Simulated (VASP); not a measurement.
# Lattice of CrO2 across functionals and dispersion corrections, part 2 of 3

Aim: relax CrO2 at several levels and hold each cell against experiment. The start is a cell from a database of measured crystal structures.

VASP 6.6.1, plane waves and PAW; the level of theory is named at each step.

Still holding for the runs below: The magnetic state follows from one typed start and may not be the lowest. The k-mesh is coarse for a metal. Oxides and halides of Cr are often magnetic insulators, and a metal at this level, without U or exact exchange, may be an artefact.

So far. Step 2 (Relaxation with PBE): It ends with a largest force of 0.002 eV/Å and a pressure of 0.03 GPa. The volume lies +1.4 % from that of the database's start. The conventional cell has a = 4.448 and c = 2.924 Å. The largest moment is 2.11 μB.

## Step 3: Relaxation with LDA

This step: LDA, spin-polarised from a ferromagnetic start; plane waves and PAW (Cr_pv, O) (VASP 6.6.1).

LDA, the lowest rung, knows the local density alone.

The input, INCAR:

```
SYSTEM = CrO2
PREC = Accurate
ENCUT = 560
EDIFF = 1E-06
NELM = 100
ISMEAR = -1
SIGMA = 0.05
LREAL = .FALSE.
ALGO = Normal
GGA = CA
NBANDS = 37
ISPIN = 2
MAGMOM = 3 3 0 0 0 0
LASPH = .TRUE.
LMAXMIX = 4
LORBIT = 11
LWAVE = .FALSE.
LCHARG = .FALSE.
KPAR = 2
IBRION = 2
NSW = 60
ISIF = 3
EDIFFG = -0.01
```

The input, POSCAR:

```
CrO2
1.0
    4.4210000000      0.0000000000      0.0000000000
    0.0000000000      4.4210000000      0.0000000000
    0.0000000000      0.0000000000      2.9170000000
Cr O
2 4
Direct
    0.0000000000      0.0000000000      0.0000000000
    0.5000000000      0.5000000000      0.5000000000
    0.3010000000      0.3010000000      0.0000000000
    0.1990000000      0.8010000000      0.5000000000
    0.6990000000      0.6990000000      0.0000000000
    0.8010000000      0.1990000000      0.5000000000
```

The input, KPOINTS:

```
Automatic mesh
0
Gamma
5 5 8
0 0 0
```

Potentials, in the order of the species: Cr_pv and O (PBE family, release 64).

Launch:

```sh
$ mpirun -np 2 vasp_std
```

The program printed:

```text
[banner, memory and clock lines left out]
running    2 mpi-ranks, on    1 nodes
 distrk:  each k-point on    1 cores,    2 groups
 distr:  one band on    1 cores,    1 groups

 POSCAR found type information on POSCAR CrO
 POSCAR found :  2 types and       6 ions
|                                                                             |
|               ----> ADVICE to this user running VASP <----                  |
|                                                                             |
|     You enforced a specific xc type in the INCAR file but a different       |
|     [... a line on the potential file left out ...]
|     I HOPE YOU KNOW WHAT YOU ARE DOING!                                     |
|                                                                             |

 LDA part: xc-table for (Slater(with rela. corr.)+CA(PZ))
 , standard interpolation
 POSCAR, INCAR and KPOINTS ok, starting setup
 FFT: planning ... GRIDC
 FFT: planning ... GRID_SOFT
 FFT: planning ... GRID
 WAVECAR not read
 entering main loop
       N       E                     dE             d eps       ncg     rms          rms(c)
DAV:   1     0.596755191629E+03    0.59676E+03   -0.26935E+04  4440   0.154E+03
DAV:   2    -0.185062861229E+02   -0.61526E+03   -0.56705E+03  4623   0.461E+02
DAV:   3    -0.700766370101E+02   -0.51570E+02   -0.50591E+02  4895   0.145E+02
DAV:   4    -0.709886355711E+02   -0.91200E+00   -0.90741E+00  5042   0.198E+01
DAV:   5    -0.710068115319E+02   -0.18176E-01   -0.18075E-01  5673   0.264E+00    0.429E+01
DAV:   6    -0.641780128666E+02    0.68288E+01   -0.79992E+01  5300   0.825E+01    0.394E+01
DAV:   7    -0.585696047648E+02    0.56084E+01   -0.58053E+01  5063   0.848E+01    0.195E+01
DAV:   8    -0.563201853257E+02    0.22494E+01   -0.55781E+00  4928   0.192E+01    0.827E+00
DAV:   9    -0.557109675867E+02    0.60922E+00   -0.10013E+00  5746   0.101E+01    0.230E+00
DAV:  10    -0.557188621604E+02   -0.78946E-02   -0.16138E-01  4680   0.255E+00    0.139E+00
DAV:  11    -0.557146427386E+02    0.42194E-02   -0.21715E-02  4930   0.149E+00    0.804E-01
DAV:  12    -0.557106918561E+02    0.39509E-02   -0.90105E-03  5355   0.812E-01    0.284E-01
DAV:  13    -0.557104425842E+02    0.24927E-03   -0.80196E-04  5270   0.261E-01    0.137E-01
DAV:  14    -0.557103162713E+02    0.12631E-03   -0.29252E-04  4880   0.156E-01    0.431E-02
DAV:  15    -0.557103055660E+02    0.10705E-04   -0.84695E-05  4909   0.703E-02    0.185E-02
DAV:  16    -0.557103036800E+02    0.18860E-05   -0.76520E-06  4448   0.288E-02    0.915E-03
DAV:  17    -0.557103038056E+02   -0.12555E-06   -0.66830E-07  2515   0.516E-03
   1 F= -.55710304E+02 E0= -.55701612E+02  d E =-.557103E+02  mag=     3.9999
 curvature:   0.00 expect dE= 0.000E+00 dE for cont linesearch  0.000E+00
 trial: gam= 0.00000 g(F)=  0.276E-01 g(S)=  0.549E+00 ort = 0.000E+00 (trialstep = 0.100E+01)
 search vector abs. value=  0.577E+00
 bond charge predicted
       N       E                     dE             d eps       ncg     rms          rms(c)
DAV:   1    -0.610209627914E+02   -0.53107E+01   -0.12955E+02  4453   0.102E+02    0.261E+01
DAV:   2    -0.566535956660E+02    0.43674E+01   -0.13550E+01  4670   0.392E+01    0.111E+01
DAV:   3    -0.560555784160E+02    0.59802E+00   -0.45587E+00  5760   0.215E+01    0.884E+00
DAV:   4    -0.556118103277E+02    0.44377E+00   -0.14854E+00  4525   0.131E+01    0.176E+00
DAV:   5    -0.555966571701E+02    0.15153E-01   -0.75979E-02  4860   0.196E+00    0.926E-01
DAV:   6    -0.555898537378E+02    0.68034E-02   -0.72492E-03  4733   0.676E-01    0.440E-01
DAV:   7    -0.555893115468E+02    0.54219E-03   -0.23101E-03  4682   0.290E-01    0.166E-01
DAV:   8    -0.555893657661E+02   -0.54219E-04   -0.19784E-04  5194   0.135E-01    0.752E-02
DAV:   9    -0.555893587564E+02    0.70097E-05   -0.10005E-04  4815   0.680E-02    0.200E-02
DAV:  10    -0.555893602818E+02   -0.15254E-05   -0.38947E-06  4749   0.135E-02    0.105E-02
DAV:  11    -0.555893600427E+02    0.23915E-06   -0.53610E-07  2395   0.516E-03
   2 F= -.55589360E+02 E0= -.55578002E+02  d E =0.120944E+00  mag=     3.9217
[...]
3 F= -.55839698E+02 E0= -.55830865E+02  d E =-.129394E+00  mag=     3.9984
[...]
4 F= -.55839755E+02 E0= -.55830916E+02  d E =-.129452E+00  mag=     3.9983
[...]
5 F= -.55840624E+02 E0= -.55831793E+02  d E =-.868341E-03  mag=     3.9982
 trial-energy change:   -0.000868  1 .order   -0.000858   -0.001688   -0.000028
 step:   0.9024(harm=  0.9030)  dis= 0.00288  next Energy=   -55.840624 (dE=-0.869E-03)
 bond charge predicted
       N       E                     dE             d eps       ncg     rms          rms(c)
DAV:   1    -0.558406242204E+02   -0.34740E-06   -0.11359E-04  4440   0.596E-02    0.583E-03
DAV:   2    -0.558406242662E+02   -0.45741E-07   -0.36038E-06  4646   0.166E-02
   6 F= -.55840624E+02 E0= -.55831796E+02  d E =-.868905E-03  mag=     3.9982
 curvature:  -0.45 expect dE=-0.154E-04 dE for cont linesearch -0.163E-07
 trial: gam= 0.00029 g(F)=  0.213E-07 g(S)=  0.339E-04 ort = 0.828E-05 (trialstep = 0.891E+00)
 search vector abs. value=  0.340E-04
 reached required accuracy - stopping structural energy minimisation
```

It took 2.8 min on 2 MPI ranks of Intel Xeon Platinum 8259CL at 2.50GHz (Skylake/Cascade Lake), shared host; peak memory 0.44 GiB; 5.4 min of CPU time.

From OUTCAR (step 3):

```text
 Found     30 irreducible k-points:

   NELECT =      48.0000    total number of electrons

 E-fermi :   6.1330

 spin component 1
 k-point     1 :       0.0000    0.0000    0.0000
  band No.  band energies     occupation
    ...
     23       4.6678      1.00000
     24       4.9783      1.00000
     25       4.9783      1.00000
     26       5.0082      1.00000
     27       5.2994      1.00000
     28       7.3115      0.00000
     29       7.3998      0.00000
     30       9.9431      0.00000
     31       9.9431      0.00000
     32      10.6706      0.00000
    ...

 k-point     2 :       0.2000    0.0000    0.0000
  band No.  band energies     occupation
    ...
     23       4.9597      1.00000
     24       5.2182      1.00000
     25       5.3740      1.00000
     26       5.4717      1.00000
     27       5.5727      0.99999
     28       7.2185      0.00000
     29       7.8242      0.00000
     30       9.8014      0.00000
     31       9.8441      0.00000
     32      10.6556      0.00000
    ...

 k-point     3 :       0.4000    0.0000    0.0000
  band No.  band energies     occupation
    ...
     22       4.3502      1.00000
     23       5.2862      1.00000
     24       5.4743      1.00000
     25       5.6798      0.99988
     26       5.8554      0.99613
     27       6.1632      0.35338
     28       6.7569      0.00000
     29       8.9383      0.00000
     30       9.5926      0.00000
     31       9.6407      0.00000
    ...

 k-point     4 :       0.2000    0.2000    0.0000
  band No.  band energies     occupation
    ...
     23       4.6948      1.00000
     24       4.9859      1.00000
     25       5.4719      1.00000
     26       5.8075      0.99851
     27       5.9702      0.96287
     28       7.1614      0.00000
     29       8.0770      0.00000
     30       9.6144      0.00000
     31       9.9345      0.00000
     32      10.4850      0.00000
    ...

  Total        0.0225634      0.0225634      0.0565998      0.0000000      0.0000000      0.0000000
  in kB        0.6660832      0.6660832      1.6708541      0.0000000      0.0000000      0.0000000
  external PRESSURE =       1.0010068 kB  Pullay stress =       0.0000000 kB

  energy-cutoff  :      560.00
  volume of cell :       54.27
      direct lattice vectors                 reciprocal lattice vectors
     4.358322887  0.000000000  0.000000000     0.229446057  0.000000000  0.000000000
    -0.000000000  4.358322887  0.000000000    -0.000000000  0.229446057  0.000000000
     0.000000000  0.000000000  2.857249966     0.000000000  0.000000000  0.349986880

 POSITION                                       TOTAL-FORCE (eV/Angst)
 -----------------------------------------------------------------------------------
      0.00000      0.00000      0.00000        -0.000000      0.000000     -0.000000
      2.17916      2.17916      1.42862         0.000000      0.000000     -0.000000
      1.32007      1.32007      0.00000        -0.000235     -0.000235      0.000000
      0.85909      3.49923      1.42862         0.000235     -0.000235     -0.000000
      3.03825      3.03825      0.00000         0.000235      0.000235     -0.000000
      3.49923      0.85909      1.42862        -0.000235      0.000235     -0.000000
 -----------------------------------------------------------------------------------
    total drift:                                0.000000      0.000000      0.000000

  FREE ENERGIE OF THE ION-ELECTRON SYSTEM (eV)
  ---------------------------------------------------
  free  energy   TOTEN  =       -55.8406242662 eV

  energy  without entropy=      -55.8229669228  energy(sigma->0) =      -55.83179559

 total charge
# of ion       s       p       d       tot
------------------------------------------
    1        0.355   6.526   4.140  11.021
    2        0.355   6.526   4.140  11.021
    3        1.557   3.465   0.000   5.022
    4        1.557   3.465   0.000   5.022
    5        1.557   3.465   0.000   5.022
    6        1.557   3.465   0.000   5.022
--------------------------------------------------
tot          6.938  26.911   8.281  42.129

 magnetization (x)
# of ion       s       p       d       tot
------------------------------------------
    1        0.017   0.028   1.933   1.979
    2        0.017   0.028   1.933   1.979
    3       -0.002  -0.024   0.000  -0.026
    4       -0.002  -0.024   0.000  -0.026
    5       -0.002  -0.024   0.000  -0.026
    6       -0.002  -0.024   0.000  -0.026
--------------------------------------------------
tot          0.027  -0.042   3.867   3.852

[... 9 parts as in an earlier step ...]

[... 9 further parts left out ...]
```

The PAW data sets were made with PBE, though LDA sets exist; this is a small mismatch.

The steps of the relaxation:

```
step  energy less that of the first step (eV)  largest force (eV/Å)  pressure (GPa)  volume (Å³)
   1                                   0.0000                0.3784          -13.27        57.01
   2                                   0.1209                0.4960           23.10        50.76
   3                                  -0.1294                0.1003           -0.22        54.28
   4                                  -0.1295                0.0913            0.25        54.21
   5                                  -0.1303                0.0006            0.13        54.27
   6                                  -0.1303                0.0003            0.10        54.27
```

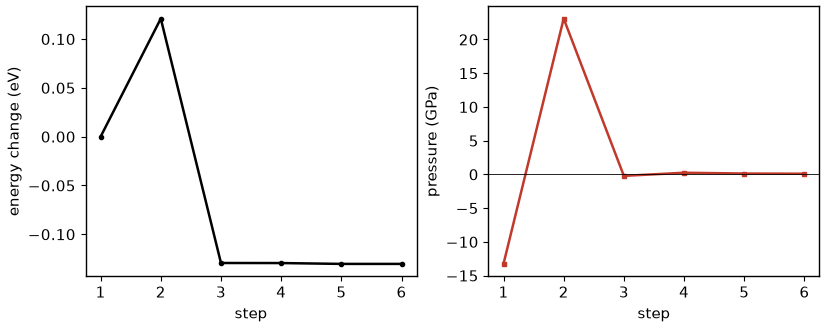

Energy and pressure along the relaxation.

```
conventional cell, symmetrised  before  after  change
                         a (Å)   4.421  4.358  -1.4 %
                         b (Å)   4.421  4.358  -1.4 %
                         c (Å)   2.917  2.857  -2.0 %
              volume (Å³/atom)    9.50   9.05  -4.8 %
```

The atoms that moved most (Å, as changes of fractional coordinates times the final cell):

```
atom      dx      dy     dz  length
  O3   0.008   0.008  0.000   0.012
  O4  -0.008   0.008  0.000   0.012
  O6   0.008  -0.008  0.000   0.012
  O5  -0.008  -0.008  0.000   0.012
```

The relaxed structure:

```
Cr O
1.0
     4.35832    0.00000    0.00000
     0.00000    4.35832    0.00000
     0.00000    0.00000    2.85725
Cr O
2 4
Direct
  0.00000 0.00000 0.00000
  0.50000 0.50000 0.50000
  0.30289 0.30289 0.00000
  0.19711 0.80289 0.50000
  0.69711 0.69711 0.00000
  0.80289 0.19711 0.50000
```

This step gave:

```yaml
free_energy_toten: -55.8406 eV
energy_at_zero_smearing: -55.8318 eV
fermi_energy: 6.133 eV
pressure: 0.1001 GPa
moment_of_the_cell_from_the_last_line_of_the_log: 3.998 μB
scf_cycles_over_all_ionic_steps: 52
```

Spin moment in the PAW sphere by atom:

```
atom  spin moment in the PAW sphere (μB)
 Cr1                                1.98
 Cr2                                1.98
  O3                               -0.03
  O4                               -0.03
  O5                               -0.03
  O6                               -0.03
```

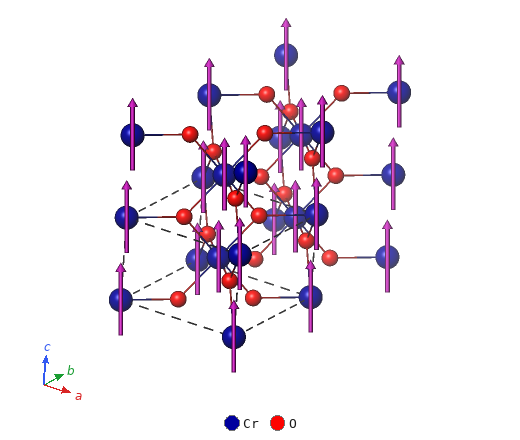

Spin moment in the PAW sphere as arrows, the longest 1.98 μB. Up and down stand for the sign. Arrows give size and sign along the axis of quantisation, drawn up and down the page. 1×2×2 cells are drawn. Some periodic images of atoms are drawn too.

It ends at 9.046 Å³/atom, -4.8 % from the start, with 0.10 GPa left. The conventional cell has a = 4.358 and c = 2.857 Å. The largest moment is 1.98 μB.

## Step 4: Relaxation with r2SCAN

This step: r2SCAN, spin-polarised from a ferromagnetic start; plane waves and PAW (Cr_pv, O) (VASP 6.6.1).

r2SCAN adds the kinetic-energy density, costs more than a GGA and is run with LASPH.

INCAR, as its differences from that of step 3:

```diff
@@ -9,3 +9,4 @@
 ALGO = Normal
-GGA = CA
+METAGGA = R2SCAN
+LASPH = .TRUE.
 NBANDS = 37
@@ -13,3 +14,2 @@
 MAGMOM = 3 3 0 0 0 0
-LASPH = .TRUE.
 LMAXMIX = 4
```

POSCAR is that of step 3.

KPOINTS is that of step 3.

Launch:

```sh
$ mpirun -np 2 vasp_std
```

The program printed:

```text
[banner, memory and clock lines left out]
running    2 mpi-ranks, on    1 nodes
[...]
[... a notice as in an earlier step ...]

 LDA part: xc-table for (None), standard interpolation
 POSCAR, INCAR and KPOINTS ok, starting setup
[...]
entering main loop
       N       E                     dE             d eps       ncg     rms          rms(c)
DAV:   1     0.598035892651E+03    0.59804E+03   -0.27469E+04  4440   0.157E+03
DAV:   2    -0.421415141056E+02   -0.64018E+03   -0.59356E+03  4622   0.476E+02
DAV:   3    -0.954582558280E+02   -0.53317E+02   -0.52307E+02  4926   0.150E+02
DAV:   4    -0.964258649008E+02   -0.96761E+00   -0.95827E+00  5104   0.206E+01
[...]
DAV:  43    -0.671434839902E+02    0.22255E-04   -0.12026E-05  3521   0.113E-02    0.555E-01
DAV:  44    -0.671434786124E+02    0.53778E-05   -0.39477E-06  2930   0.678E-03    0.181E-01
DAV:  45    -0.671434784837E+02    0.12865E-06   -0.74879E-07  2634   0.318E-03
   1 F= -.67143478E+02 E0= -.67138893E+02  d E =-.671435E+02  mag=     4.0000
[... from here on, the cycles between the ionic steps are left out ...]
   2 F= -.67147347E+02 E0= -.67142596E+02  d E =-.386821E-02  mag=     4.0000
   3 F= -.67149758E+02 E0= -.67145062E+02  d E =-.627907E-02  mag=     4.0000
   4 F= -.67149753E+02 E0= -.67145061E+02  d E =-.627431E-02  mag=     4.0000
   5 F= -.67150864E+02 E0= -.67146079E+02  d E =-.111147E-02  mag=     4.0000
   6 F= -.67150900E+02 E0= -.67146128E+02  d E =-.114769E-02  mag=     4.0000
   7 F= -.67150901E+02 E0= -.67146127E+02  d E =-.114856E-02  mag=     4.0000
[...]
reached required accuracy - stopping structural energy minimisation
```

The job ended after 21 min (2 MPI ranks; peak memory 0.54 GiB).

Parts of OUTCAR (step 4):

```text
  Total       -0.0415830     -0.0415830      0.0589250      0.0000000      0.0000000      0.0000000
  in kB       -1.1747092     -1.1747092      1.6646135      0.0000000      0.0000000      0.0000000
  external PRESSURE =      -0.2282683 kB  Pullay stress =       0.0000000 kB

 POSITION                                       TOTAL-FORCE (eV/Angst)
 -----------------------------------------------------------------------------------
      0.00000      0.00000      0.00000        -0.000000      0.000000      0.000000
      2.20531      2.20531      1.45770        -0.000000      0.000000      0.000000
      1.33567      1.33567      0.00000        -0.003229     -0.003229      0.000000
      0.86964      3.54098      1.45770         0.003229     -0.003229      0.000000
      3.07494      3.07494      2.91540         0.003229      0.003229     -0.000000
      3.54098      0.86964      1.45770        -0.003229      0.003229     -0.000000
 -----------------------------------------------------------------------------------
    total drift:                                0.000000      0.000000     -0.000000

  FREE ENERGIE OF THE ION-ELECTRON SYSTEM (eV)
  ---------------------------------------------------
  free  energy   TOTEN  =       -67.1509013513 eV

  energy  without entropy=      -67.1413529992  energy(sigma->0) =      -67.14612718

 magnetization (x)
# of ion       s       p       d       tot
------------------------------------------
    1        0.172   0.035   2.152   2.359
    2        0.172   0.035   2.152   2.359
    3       -0.003  -0.124   0.000  -0.127
    4       -0.003  -0.124   0.000  -0.127
    5       -0.003  -0.124   0.000  -0.127
    6       -0.003  -0.124   0.000  -0.127
--------------------------------------------------
tot          0.331  -0.425   4.305   4.211

[... 2 parts as in an earlier step ...]

[... 2 further parts left out ...]
[key lines of the parts left out:]
E-fermi :   5.3396
```

The PAW data sets were made with PBE, which is usual practice but a small mismatch for other functionals.

Step by step:

```
step  energy less that of the first step (eV)  largest force (eV/Å)  pressure (GPa)  volume (Å³)
   1                                   0.0000                0.2421           -1.64        57.01
   2                                  -0.0039                0.0397            2.38        56.22
   3                                  -0.0063                0.0693            0.83        56.51
   4                                  -0.0063                0.0765            0.73        56.53
   5                                  -0.0074                0.0159           -0.14        56.74
   6                                  -0.0074                0.0028           -0.02        56.71
   7                                  -0.0074                0.0046           -0.02        56.71
```

```
conventional cell, symmetrised  before  after  change
                         a (Å)   4.421  4.411  -0.2 %
                         b (Å)   4.421  4.411  -0.2 %
                         c (Å)   2.917  2.915  -0.1 %
              volume (Å³/atom)    9.50   9.45  -0.5 %
```

The atoms that moved most (Å, as changes of fractional coordinates times the final cell):

```
atom      dx      dy     dz  length
  O4  -0.008   0.008  0.000   0.011
  O3   0.008   0.008  0.000   0.011
  O6   0.008  -0.008  0.000   0.011
  O5  -0.008  -0.008  0.000   0.011
```

The relaxed structure:

```xyz
6
Lattice="4.4106 0.0000 0.0000 0.0000 4.4106 0.0000 0.0000 0.0000 2.9154" Properties=species:S:1:pos:R:3 pbc="T T T"
Cr    0.0000    0.0000    0.0000
Cr    2.2053    2.2053    1.4577
O     1.3357    1.3357    0.0000
O     0.8696    3.5410    1.4577
O     3.0749    3.0749    0.0000
O     3.5410    0.8696    1.4577
```

It ends at 9.452 Å³/atom, -0.5 % from the start, with -0.02 GPa left. The conventional cell has a = 4.411 and c = 2.915 Å. The largest moment is 2.36 μB.

(Continued in part 3 of 3.)

[Lines on the potential files, build, host, timing and source positions are cut from VASP's logs without a mark.]

[Logs are printed without paths, hosts, clocks, repeated set-up lines and the standing remarks that a program may print on its own settings, such as how far it seeks lower states.]

[Hosts, paths, dates, database ids (printed as entryN), source tags and the programs' standing remarks are cut or masked in the printed files.]

[A measured line is paired with the nearest computed mode of its activity, which favours agreement.]

[In band tables of VASP the shares of atoms and orbitals are scaled to a sum of 1 inside the atoms' spheres.]
